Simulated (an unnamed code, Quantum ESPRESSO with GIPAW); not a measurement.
**TeO2: NMR parameters from first principles**

The task is to compute the NMR parameters of TeO2 site by site.

Main program and level: Quantum ESPRESSO with GIPAW 8.0dev (patched build); DFT, PBEsol, plane-wave PAW (pslibrary 1.0.0 recipes), scalar-relativistic, GIPAW; a patched development version of the program.

## (1) The structure

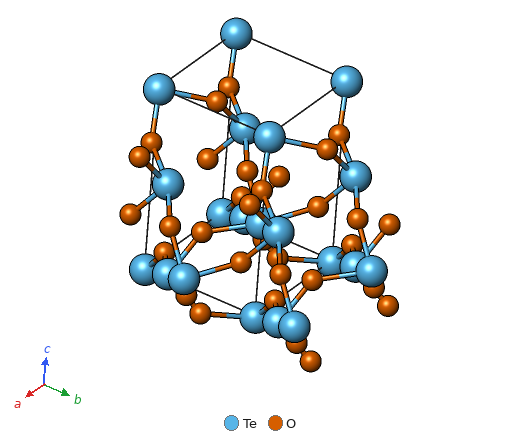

The starting structure, seen from a free direction (tellurium blue, oxygen orange). 2×2×1 cells are drawn. Some periodic images of atoms are drawn too.

The cell is an entry of the Crystallography Open Database; it need not be the form that is stable at ambient conditions.

This structure had its atoms relaxed beforehand (DFT, PBEsol, plane-wave PAW (pslibrary 1.0.0 recipes), Quantum ESPRESSO with GIPAW), starting from the database entry, since shieldings follow bond lengths closely.

## (2) Ground state

First the ground state. The response equations take the occupied wavefunctions as exact, so conv_thr is set much tighter than for an energy. No empty states are asked for: the response is solved without them. The mesh has a spacing of 0.22 Å⁻¹ at most. The PAW files were made with ld1.x from the pslibrary 1.0.0 recipes, with GIPAW reconstruction switched on.

File scf.in:

```
&control
  calculation = 'scf'
  prefix = 'x'
  outdir = './tmp/'
  pseudo_dir = './'
/
&system
  ibrav = 0
  nat = 12
  ntyp = 2
  ecutwfc = 55
  ecutrho = 330
  nbnd = 36
/
&electrons
  conv_thr = 1.0d-10
  mixing_beta = 0.7
  electron_maxstep = 100
/
ATOMIC_SPECIES
  Te 127.600 Te.pbesol-n-kjpaw_psl.1.0.0-gipaw.UPF
  O 15.999 O.pbesol-n-kjpaw_psl.1.0.0-gipaw.UPF
CELL_PARAMETERS angstrom
  4.79600000 0.00000000 0.00000000
  0.00000000 4.79600000 0.00000000
  0.00000000 0.00000000 7.62600000
ATOMIC_POSITIONS crystal
  Te 0.51886270 0.48113730 0.75000000
  Te 0.98113730 0.98113730 0.50000000
  Te 0.48113730 0.51886270 0.25000000
  Te 0.01886270 0.01886270 0.00000000
  O 0.25242043 0.13730716 0.80738733
  O 0.36269284 0.75242043 0.05738733
  O 0.74757957 0.86269284 0.30738733
  O 0.63730716 0.24757957 0.55738733
  O 0.75242043 0.36269284 0.94261267
  O 0.86269284 0.74757957 0.69261267
  O 0.24757957 0.63730716 0.44261267
  O 0.13730716 0.25242043 0.19261267
K_POINTS automatic
  6 6 4 1 1 1
```

Run with:

```
> mpirun -np 4 pw.x -nk 4 -in scf.in > scf.out
```

Log:

```text
[...]
as large as its charge; the limit is 4.5
     Functions over the limit replaced by smooth ones with the moment of the charge, as mend_augmentation asks: 2
     This moves results (see INPUT_PW). Waves and levels in the save fit builds from 8.0dev_s219 on
     using ibrav=0 with symmetry is DISCOURAGED, use correct ibrav instead

     bravais-lattice index     =            0
     lattice parameter (alat)  =       9.0631  a.u.
     unit-cell volume          =    1183.7275 (a.u.)^3
     number of atoms/cell      =           12
     number of atomic types    =            2
     number of electrons       =        72.00
     number of Kohn-Sham states=           36
     kinetic-energy cutoff     =      55.0000  Ry
     charge density cutoff     =     330.0000  Ry
     scf convergence threshold =      1.0E-10
     mixing beta               =       0.7000
     number of iterations used =            8  plain     mixing
     Exchange-correlation= SLA-PW-PSX-PSC
                           (   1   4  10   8   0   0   0)
[...]
Te                6.00   127.60000     Te( 1.00)
     O                 6.00    15.99900     O ( 1.00)

      8 Sym. Ops. (no inversion) found ( 6 have fractional translation)
[...]
number of k points=    12
[...]
Dense  grid:   119859 G-vectors     FFT dimensions: (  54,  54,  96)

     Smooth grid:    65301 G-vectors     FFT dimensions: (  48,  48,  72)

     Initial potential from superposition of free atoms

     starting charge      71.9992, renormalised to      72.0000
     Starting wfcs are   48 randomized atomic wfcs

     Self-consistent Calculation

     iteration #  1     ecut=    55.00 Ry     beta= 0.70
     Davidson diagonalization with overlap
     ethr =  1.00E-02,  avg # of iterations =  2.0

     total energy              =   -1753.12679448 Ry
     estimated scf accuracy    <       4.57575723 Ry

     iteration #  2     ecut=    55.00 Ry     beta= 0.70
     Davidson diagonalization with overlap
     ethr =  6.36E-03,  avg # of iterations =  6.7

     total energy              =   -1755.68823429 Ry
     estimated scf accuracy    <       2.25264924 Ry

     iteration #  3     ecut=    55.00 Ry     beta= 0.70
     Davidson diagonalization with overlap
     ethr =  3.13E-03,  avg # of iterations =  2.0

     total energy              =   -1755.61989306 Ry
     estimated scf accuracy    <       0.61301835 Ry

[...]
c_bands:  2 eigenvalues not converged
     c_bands: 5 eigenvalues not converged on the other pools
[...]
total energy              =   -1756.11007525 Ry
[...]
iteration # 45     ecut=    55.00 Ry     beta= 0.70
     Davidson diagonalization with overlap
     ethr =  3.14E-13,  avg # of iterations =  2.0

     total energy              =   -1756.11007525 Ry
     estimated scf accuracy    <          3.4E-10 Ry

     iteration # 46     ecut=    55.00 Ry     beta= 0.70
     Davidson diagonalization with overlap
     ethr =  3.14E-13,  avg # of iterations =  5.3

     End of self-consistent calculation
     [one-electron energies left out]

!    total energy              =   -1756.11007525 Ry
     total all-electron energy =    -55533.627531 Ry
     estimated scf accuracy    <          4.0E-12 Ry

     The total energy is the sum of the following terms:
     one-electron contribution =     -82.59848810 Ry
     hartree contribution      =      89.35619971 Ry
     xc contribution           =    -124.85078393 Ry
     ewald contribution        =    -248.64550430 Ry
     one-center paw contrib.   =   -1389.37149863 Ry

     convergence has been achieved in  46 iterations
[...]
JOB DONE.
```

Elapsed: 4.3 min, on 4 MPI ranks of Arm Neoverse V1, shared host; peak memory 0.98 GiB; 17 min of CPU time.

It converged in 46 cycles to an estimated accuracy of 4e-12 Ry, on 12 irreducible k-points.

## (3) Magnetic response

The job finds the current that a weak uniform field induces (applied as a long wave, q_gipaw) and the field that this current makes at each nucleus. On atoms with p or d valence electrons much of the paramagnetic part arises close to the nucleus, where the PAW partial waves rebuild the true states. pawproj makes the reconstruction use the PAW data sets' own projectors.

File nmr.in:

```
&inputgipaw
  job = 'nmr'
  prefix = 'x'
  tmp_dir = './tmp/'
  restart_mode = 'from_scratch'
  verbosity = 'low'
  q_gipaw = 0.01
  spline_ps = .true.
  conv_threshold = 1.0d-11
  use_nmr_macroscopic_shape = .false.
  pawproj(1) = .true.
  pawproj(2) = .true.
/
```

Run with:

```
> mpirun -np 4 gipaw.x -in nmr.in > nmr.out
```

Log:

```text
[banner, memory and clock lines left out]
[a note of our patched build left out]

     Parallelizing q-star over 1 images

     IMPORTANT: XC functional enforced from input :
     Exchange-correlation= PBESOL
                           (   1   4  10   8   0   0   0)
     Any further DFT definition will be discarded
     Please, verify this is what you really want

     In Te.pbesol-n-kjpaw_psl.1.0.0-gipaw.UPF the largest augmentation function (projectors 2 and 3, L = 1) is 8.4 times
     as large as its charge; the limit is 4.5
     Functions over the limit replaced by smooth ones with the moment of the charge, as in the saved run: 2

[...]
alpha_pv=     39.1824 eV

     spline_ps is .false., expect some extrapolation errors

     q-space interpolation up to    66.00 Rydberg

     GIPAW job: nmr
     NMR macroscopic correction: no
[...]
Computing the magnetic susceptibility     isolve=0    ethr=  0.1000E-10
     Starting from scratch
     k-point #    1 of    12      pool #  1    cpu time:       1.5
[...]
End of magnetic susceptibility calculation

     f-sum rule (1st term):
           -71.1266          0.0000          0.0000
             0.0000        -71.1266          0.0000
             0.0000          0.0000        -71.2035

     f-sum rule (2nd term):
            -1.9198          0.0000          0.0000
             0.0000         -1.9198          0.0000
             0.0000          0.0000         -1.8431

     f-sum rule (should be   -73.0427):
           -73.0464          0.0000          0.0000
             0.0000        -73.0464          0.0000
             0.0000          0.0000        -73.0466

[... susceptibilities left out ...]
     Contributions to the NMR chemical shifts: -------------------------------

     Macroscopic shape contribution in ppm:                    0.00
             0.0000          0.0000          0.0000
             0.0000          0.0000          0.0000
             0.0000          0.0000          0.0000

     Core contribution in ppm:

     Atom  1  Te  pos: (  0.518863  0.481137  1.192556)  core sigma:        5552.72
     Atom  2  Te  pos: (  0.981137  0.981137  0.795038)  core sigma:        5552.72
     Atom  3  Te  pos: (  0.481137  0.518863  0.397519)  core sigma:        5552.72
     Atom  4  Te  pos: (  0.018863  0.018863  0.000000)  core sigma:        5552.72
     Atom  5  O   pos: (  0.252420  0.137307  1.283806)  core sigma:         270.50
     Atom  6  O   pos: (  0.362693  0.752420  0.091250)  core sigma:         270.50
     Atom  7  O   pos: (  0.747580  0.862693  0.488769)  core sigma:         270.50
     Atom  8  O   pos: (  0.637307  0.247580  0.886288)  core sigma:         270.50
     Atom  9  O   pos: (  0.752420  0.362693  1.498825)  core sigma:         270.50
     Atom 10  O   pos: (  0.862693  0.747580  1.101306)  core sigma:         270.50
     Atom 11  O   pos: (  0.247580  0.637307  0.703787)  core sigma:         270.50
     Atom 12  O   pos: (  0.137307  0.252420  0.306269)  core sigma:         270.50

     Bare contribution in ppm:

     Atom  1  Te  pos: (  0.518863  0.481137  1.192556)  bare sigma:         -11.19
[...]
Atom  2  Te  pos: (  0.981137  0.981137  0.795038)  bare sigma:         -11.19
[...]
Atom  3  Te  pos: (  0.481137  0.518863  0.397519)  bare sigma:         -11.19
[...]
Atom  4  Te  pos: (  0.018863  0.018863  0.000000)  bare sigma:         -11.19
[...]
Atom  5  O   pos: (  0.252420  0.137307  1.283806)  bare sigma:           0.02
[...]
Atom  6  O   pos: (  0.362693  0.752420  0.091250)  bare sigma:           0.02
[...]
Atom  7  O   pos: (  0.747580  0.862693  0.488769)  bare sigma:           0.02
[...]
Atom  8  O   pos: (  0.637307  0.247580  0.886288)  bare sigma:           0.02
[...]
Atom  9  O   pos: (  0.752420  0.362693  1.498825)  bare sigma:           0.02
[...]
Atom 10  O   pos: (  0.862693  0.747580  1.101306)  bare sigma:           0.02
[...]
Atom 11  O   pos: (  0.247580  0.637307  0.703787)  bare sigma:           0.02
[...]
Atom 12  O   pos: (  0.137307  0.252420  0.306269)  bare sigma:           0.02
[...]
Diamagnetic contribution in ppm:

     Atom  1  Te  pos: (  0.518863  0.481137  1.192556)  dia sigma:         -10.66
[...]
Atom  2  Te  pos: (  0.981137  0.981137  0.795038)  dia sigma:         -10.66
[...]
Atom  3  Te  pos: (  0.481137  0.518863  0.397519)  dia sigma:         -10.66
[...]
Atom  4  Te  pos: (  0.018863  0.018863  0.000000)  dia sigma:         -10.66
[...]
Atom  5  O   pos: (  0.252420  0.137307  1.283806)  dia sigma:          16.99
[...]
Atom  6  O   pos: (  0.362693  0.752420  0.091250)  dia sigma:          16.99
[...]
Atom  7  O   pos: (  0.747580  0.862693  0.488769)  dia sigma:          16.99
[...]
Atom  8  O   pos: (  0.637307  0.247580  0.886288)  dia sigma:          16.99
[...]
Atom  9  O   pos: (  0.752420  0.362693  1.498825)  dia sigma:          16.99
[...]
Atom 10  O   pos: (  0.862693  0.747580  1.101306)  dia sigma:          16.99
[...]
Atom 11  O   pos: (  0.247580  0.637307  0.703787)  dia sigma:          16.99
[...]
Atom 12  O   pos: (  0.137307  0.252420  0.306269)  dia sigma:          16.99
[...]
Paramagnetic contribution in ppm:

     Atom  1  Te  pos: (  0.518863  0.481137  1.192556)  para sigma:       -4585.48
[...]
Atom  2  Te  pos: (  0.981137  0.981137  0.795038)  para sigma:       -4585.48
[...]
Atom  3  Te  pos: (  0.481137  0.518863  0.397519)  para sigma:       -4585.48
[...]
Atom  4  Te  pos: (  0.018863  0.018863  0.000000)  para sigma:       -4585.48
[...]
Atom  5  O   pos: (  0.252420  0.137307  1.283806)  para sigma:         -49.18
[...]
Atom  6  O   pos: (  0.362693  0.752420  0.091250)  para sigma:         -49.18
[...]
Atom  7  O   pos: (  0.747580  0.862693  0.488769)  para sigma:         -49.18
[...]
Atom  8  O   pos: (  0.637307  0.247580  0.886288)  para sigma:         -49.18
[...]
Atom  9  O   pos: (  0.752420  0.362693  1.498825)  para sigma:         -49.18
[...]
Atom 10  O   pos: (  0.862693  0.747580  1.101306)  para sigma:         -49.18
[...]
Atom 11  O   pos: (  0.247580  0.637307  0.703787)  para sigma:         -49.18
[...]
Atom 12  O   pos: (  0.137307  0.252420  0.306269)  para sigma:         -49.18
[...]
Paramagnetic US occ-occ contribution in ppm:

     Atom  1  Te  pos: (  0.518863  0.481137  1.192556)  para_oo sigma:         -11.05
[...]
Atom  2  Te  pos: (  0.981137  0.981137  0.795038)  para_oo sigma:         -11.05
[...]
Atom  3  Te  pos: (  0.481137  0.518863  0.397519)  para_oo sigma:         -11.05
[...]
Atom  4  Te  pos: (  0.018863  0.018863  0.000000)  para_oo sigma:         -11.05
[...]
Atom  5  O   pos: (  0.252420  0.137307  1.283806)  para_oo sigma:          -3.63
[...]
Atom  6  O   pos: (  0.362693  0.752420  0.091250)  para_oo sigma:          -3.63
[...]
Atom  7  O   pos: (  0.747580  0.862693  0.488769)  para_oo sigma:          -3.63
[...]
Atom  8  O   pos: (  0.637307  0.247580  0.886288)  para_oo sigma:          -3.63
[...]
Atom  9  O   pos: (  0.752420  0.362693  1.498825)  para_oo sigma:          -3.63
[...]
Atom 10  O   pos: (  0.862693  0.747580  1.101306)  para_oo sigma:          -3.63
[...]
Atom 11  O   pos: (  0.247580  0.637307  0.703787)  para_oo sigma:          -3.63
[...]
Atom 12  O   pos: (  0.137307  0.252420  0.306269)  para_oo sigma:          -3.63
[...]
Paramagnetic US L_R Q_R contribution in ppm:

     Atom  1  Te  pos: (  0.518863  0.481137  1.192556)  para_lq sigma:         509.41
[...]
Atom  2  Te  pos: (  0.981137  0.981137  0.795038)  para_lq sigma:         509.41
[...]
Atom  3  Te  pos: (  0.481137  0.518863  0.397519)  para_lq sigma:         509.41
[...]
Atom  4  Te  pos: (  0.018863  0.018863  0.000000)  para_lq sigma:         509.41
[...]
Atom  5  O   pos: (  0.252420  0.137307  1.283806)  para_lq sigma:        -222.11
[...]
Atom  6  O   pos: (  0.362693  0.752420  0.091250)  para_lq sigma:        -222.11
[...]
Atom  7  O   pos: (  0.747580  0.862693  0.488769)  para_lq sigma:        -222.11
[...]
Atom  8  O   pos: (  0.637307  0.247580  0.886288)  para_lq sigma:        -222.11
[...]
Atom  9  O   pos: (  0.752420  0.362693  1.498825)  para_lq sigma:        -222.11
[...]
Atom 10  O   pos: (  0.862693  0.747580  1.101306)  para_lq sigma:        -222.11
[...]
Atom 11  O   pos: (  0.247580  0.637307  0.703787)  para_lq sigma:        -222.11
[...]
Atom 12  O   pos: (  0.137307  0.252420  0.306269)  para_lq sigma:        -222.11
[...]
Total NMR chemical shifts in ppm: ---------------------------------------
     (adopting the Simpson convention for anisotropy and asymmetry)-----------

     Atom  1  Te  pos: (  0.518863  0.481137  1.192556)  Total sigma:        1443.75
          1475.4459       -370.8373        141.6675
          -370.8373       1475.4459        141.6675
           107.7855        107.7855       1380.3480

     Te      1    anisotropy:   -637.72    eta:    0.8936
[...]
Atom  2  Te  pos: (  0.981137  0.981137  0.795038)  Total sigma:        1443.75
[... its tensor is left out ...]
     Atom  3  Te  pos: (  0.481137  0.518863  0.397519)  Total sigma:        1443.75
[... its tensor is left out ...]
     Atom  4  Te  pos: (  0.018863  0.018863  0.000000)  Total sigma:        1443.75
[... its tensor is left out ...]
     Atom  5  O   pos: (  0.252420  0.137307  1.283806)  Total sigma:          12.58
            23.1923         -2.8552        -15.3733
             3.4849         26.0791        -23.4593
           -20.0892        -35.5787        -11.5233

     O       5    anisotropy:    -67.01    eta:    0.5048
[...]
Atom  6  O   pos: (  0.362693  0.752420  0.091250)  Total sigma:          12.58
[... its tensor is left out ...]
     Atom  7  O   pos: (  0.747580  0.862693  0.488769)  Total sigma:          12.58
[... its tensor is left out ...]
     Atom  8  O   pos: (  0.637307  0.247580  0.886288)  Total sigma:          12.58
[... its tensor is left out ...]
     Atom  9  O   pos: (  0.752420  0.362693  1.498825)  Total sigma:          12.58
[... its tensor is left out ...]
     Atom 10  O   pos: (  0.862693  0.747580  1.101306)  Total sigma:          12.58
[... its tensor is left out ...]
     Atom 11  O   pos: (  0.247580  0.637307  0.703787)  Total sigma:          12.58
[... its tensor is left out ...]
     Atom 12  O   pos: (  0.137307  0.252420  0.306269)  Total sigma:          12.58
[... its tensor is left out ...]
```

Elapsed: 18 min, on 4 MPI ranks; peak memory 0.56 GiB.

The f-sum rule is met to 0.0039 of 73.0 (0.005 %). Converged shieldings require that this miss be small, but a small miss does not prove them. This build smooths some augmentation functions of the files as it reads them, which, it says, moves results; by how much was not measured here.

From the symmetric part of each tensor, with principal values σ11 ≤ σ22 ≤ σ33: σ_iso is their mean, the span is σ33 − σ11 and the skew 3(σ_iso − σ22)/span. (gipaw.x prints an anisotropy in another convention.)

```csv
site,atom no.,atoms in cell,σ_iso (ppm),span (ppm),skew
Te,1,4,1444,828,-0.08
O,5,8,12.6,78.3,-0.42
```

The macroscopic shape term is switched off. For a spherical sample the valence susceptibility of this run would add about 6 ppm to every site, a rough estimate, since the susceptibility converges slowly and lacks part of the PAW terms. Differences within the crystal don't depend on it, but shieldings of different compounds can't be compared to better than a few ppm without it.

In this run the largest span among the lighter atoms is that of O (site symmetry 1), with principal values -32.1, 23.6 and 46.2 ppm.

[end of part 1 of 2]

[Banner, clock, file and message-heading lines were taken out of the pw.x and gipaw.x logs.]

[Logs are printed without paths, hosts, clocks, repeated set-up lines and the standing remarks that a program may print on its own settings, such as how far it seeks lower states.]

[Hosts, paths, dates, database ids (printed as entryN), source tags and the programs' standing remarks are cut or masked in the printed files.]

[Where no reference line passes its bar on scatter, no shift is given, so a measured shift of this compound may stand uncompared.]
